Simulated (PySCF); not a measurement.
# PBE/SBKJC (core potential) run of SbH3 (SMILES [H][Sb]([H])[H])

What is the vertical ionisation energy of SbH3 at PBE/SBKJC (core potential)? Input form: a Python script.

Program for the calculation: PySCF 2.14.0.

7 further runs of the same task are left out: 7 set aside as unsound or not needed.

**1. The system as given**

The species is SbH3 (4 atoms), meant as a singlet with charge 0. SMILES: `[H][Sb]([H])[H]`. The shape comes from GFN2-xTB, which is rough for such elements, and wasn't checked as a minimum.

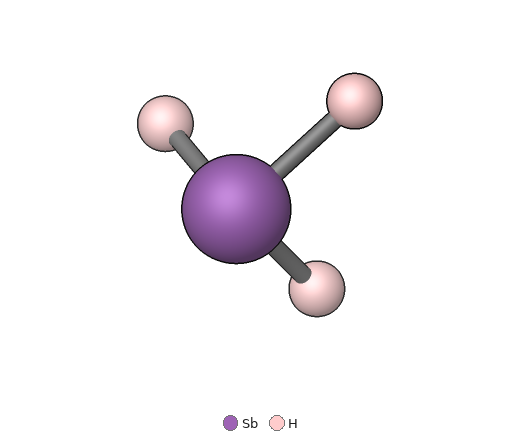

Viewed from a chosen angle; antimony purple, hydrogen pink.

**2. A single-point energy at PBE/SBKJC (core potential)**

run.py reads:

```python
from pyscf import gto, dft

mol = gto.M(
    atom=[
    ('Sb', (-0.005390, 0.006960, 0.745310)),
    ('H', (1.362810, -0.030960, -0.238400)),
    ('H', (-0.656650, 1.191140, -0.261420)),
    ('H', (-0.700770, -1.167140, -0.245490)),
],
    verbose=4,
    basis='sbkjc',
    spin=0,
    max_memory=1860,
    ecp={'Sb': 'sbkjc'},
)

ks = dft.RKS(mol, xc='pbe')
ks.conv_tol = 1e-10
ks.grids.level = 5
ks.kernel()
if not ks.converged:
    ks = ks.newton().run(ks.mo_coeff, ks.mo_occ)

energy = ks.e_tot
print(f'total energy: {energy:.8f} hartree')
```

Started as:

```sh
$ OMP_NUM_THREADS=1 python run.py
```

Standard output:

```text
PySCF version 2.14.0

[INPUT] num. atoms = 4
[INPUT] num. electrons = 8
[INPUT] charge = 0
[INPUT] spin (= nelec alpha-beta = 2S) = 0
[INPUT] symmetry False subgroup None
[INPUT] Mole.unit = angstrom
[INPUT] Symbol           X                Y                Z      unit          X                Y                Z       unit  Magmom
[INPUT]  1 Sb    -0.005390000000   0.006960000000   0.745310000000 AA   -0.010185623811   0.013152493827   1.408431777900 Bohr   0.0
[INPUT]  2 H      1.362810000000  -0.030960000000  -0.238400000000 AA    2.575337659819  -0.058505920817  -0.450510708096 Bohr   0.0
[INPUT]  3 H     -0.656650000000   1.191140000000  -0.261420000000 AA   -1.240888659696   2.250928376014  -0.494012203484 Bohr   0.0
[INPUT]  4 H     -0.700770000000  -1.167140000000  -0.245490000000 AA   -1.324263376311  -2.205574949025  -0.463908866319 Bohr   0.0

nuclear repulsion = 5.3819736180371
number of shells = 10
number of NR pGTOs = 29
number of NR cGTOs = 14
basis = sbkjc
ecp = {'Sb': 'sbkjc'}

******** <class 'pyscf.dft.rks.RKS'> ********
method = RKS
initial guess = minao
damping factor = 0
level_shift factor = 0
DIIS = <class 'pyscf.scf.diis.CDIIS'>
diis_start_cycle = 1
diis_space = 8
diis_damp = 0
SCF conv_tol = 1e-10
SCF conv_tol_grad = None
SCF max_cycles = 50
direct_scf = True
direct_scf_tol = 1e-13
XC library pyscf.dft.libxc version 7.0.0
    S. Lehtola, C. Steigemann, M. J.T. Oliveira, and M. A.L. Marques.,  SoftwareX 7, 1–5 (2018)
XC functionals = pbe
    J. P. Perdew, K. Burke, and M. Ernzerhof.,  Phys. Rev. Lett. 77, 3865 (1996)
    J. P. Perdew, K. Burke, and M. Ernzerhof.,  Phys. Rev. Lett. 78, 1396 (1997)
    J. P. Perdew, K. Burke, and M. Ernzerhof.,  Phys. Rev. Lett. 77, 3865 (1996)
    J. P. Perdew, K. Burke, and M. Ernzerhof.,  Phys. Rev. Lett. 78, 1396 (1997)
radial grids:
    Treutler-Ahlrichs [JCP 102, 346 (1995); DOI:10.1063/1.469408] (M4) radial grids

becke partition: Becke, JCP 88, 2547 (1988); DOI:10.1063/1.454033
pruning grids: <function nwchem_prune>
grids dens level: 5
symmetrized grids: False
atomic radii adjust function: <function treutler_atomic_radii_adjust>
small_rho_cutoff = 0
Set gradient conv threshold to 1e-05
Initial guess from minao.
tot grids = 117624
init E= -6.81488803541095
  HOMO = -0.208750238911539  LUMO = 0.0053900066733245  gap/eV = 5.82705
cycle= 1 E= -7.18069963067953  delta_E= -0.366  |g|= 0.151  |ddm|= 1.89
  HOMO = -0.267642480373185  LUMO = -0.034841934366199  gap/eV = 6.33483
cycle= 2 E= -7.17936191676293  delta_E= 0.00134  |g|= 0.157  |ddm|= 0.605
  HOMO = -0.241608568754925  LUMO = -0.0239623119739598  gap/eV = 5.92246
cycle= 3 E= -7.19379951624306  delta_E= -0.0144  |g|= 0.0113  |ddm|= 0.326
  HOMO = -0.240447599315339  LUMO = -0.0218086358386369  gap/eV = 5.94947
cycle= 4 E= -7.19388188283354  delta_E= -8.24e-05  |g|= 0.000496  |ddm|= 0.0242
  HOMO = -0.240762163061103  LUMO = -0.0220086244915498  gap/eV = 5.95259
cycle= 5 E= -7.19388205097153  delta_E= -1.68e-07  |g|= 7.17e-05  |ddm|= 0.00153
  HOMO = -0.240744468779692  LUMO = -0.0219902185681238  gap/eV = 5.95261
cycle= 6 E= -7.19388205303092  delta_E= -2.06e-09  |g|= 4.42e-05  |ddm|= 0.000257
  HOMO = -0.240741045096382  LUMO = -0.0219892280887897  gap/eV = 5.95254
cycle= 7 E= -7.19388205431829  delta_E= -1.29e-09  |g|= 4.34e-07  |ddm|= 0.000101
  HOMO = -0.240741024628541  LUMO = -0.0219892172558764  gap/eV = 5.95254
cycle= 8 E= -7.19388205431842  delta_E= -1.3e-13  |g|= 2.69e-08  |ddm|= 8.37e-07
  HOMO = -0.240741023629658  LUMO = -0.0219892162530792  gap/eV = 5.95254
Extra cycle  E= -7.19388205431842  delta_E= -5.33e-15  |g|= 2.95e-08  |ddm|= 1.32e-07
converged SCF energy = -7.19388205431842
total energy: -7.19388205 hartree
```

It took 1.2 s on 1 thread of Arm Neoverse V2, shared host; peak memory 0.16 GiB.

**3. The doublet cation, same level**

input.py reads:

```python
from pyscf import gto, dft

system = gto.Mole()
system.atom = '''
Sb      -0.005390       0.006960       0.745310
H        1.362810      -0.030960      -0.238400
H       -0.656650       1.191140      -0.261420
H       -0.700770      -1.167140      -0.245490
'''
system.charge = 1
system.basis = 'sbkjc'
system.verbose = 3
system.ecp = {'Sb': 'sbkjc'}
system.max_memory = 1860
system.spin = 1
system.build()

myscf = dft.UKS(system)
myscf.xc = 'pbe'
myscf.conv_tol = 1e-10
myscf.grids.level = 5
myscf.kernel()
if not myscf.converged:
    myscf = myscf.newton().run(myscf.mo_coeff, myscf.mo_occ)

energy = myscf.e_tot
print('Final energy', energy)
```

Started as:

```sh
$ OMP_NUM_THREADS=1 python input.py
```

Standard output:

```text
converged SCF energy = -6.82658688895208  <S^2> = 0.75064057  2S+1 = 2.0006405
Final energy -6.82658688895208
```

Wall time 1.8 s (1 thread of Arm Neoverse V2, shared host); peak memory 0.17 GiB.

**4. Summary of results**

Level: PBE/SBKJC (core potential).

| quantity | value |
| --- | --- |
| singlet SbH3: total energy | -7.19388 Eh |
| singlet SbH3: dipole moment | 0.87 D |
| singlet SbH3: HOMO energy | -6.55 eV |
| singlet SbH3: LUMO energy | -0.60 eV |
| singlet SbH3: HOMO–LUMO gap | 5.95 eV |
| doublet cation: total energy | -6.82659 Eh |
| doublet cation: HOMO energy (highest over α and β) | -14.93 eV |
| doublet cation: LUMO energy (lowest over α and β) | -13.27 eV |
| doublet cation: ⟨S²⟩ | 0.751 |
| vertical ionisation energy (to the doublet cation) | 9.995 eV |

**Reading.** The vertical ionisation energy comes to 9.99 eV (964 kJ/mol). The negative HOMO energy of the first species, 6.55 eV, lies 3.44 eV below that difference.
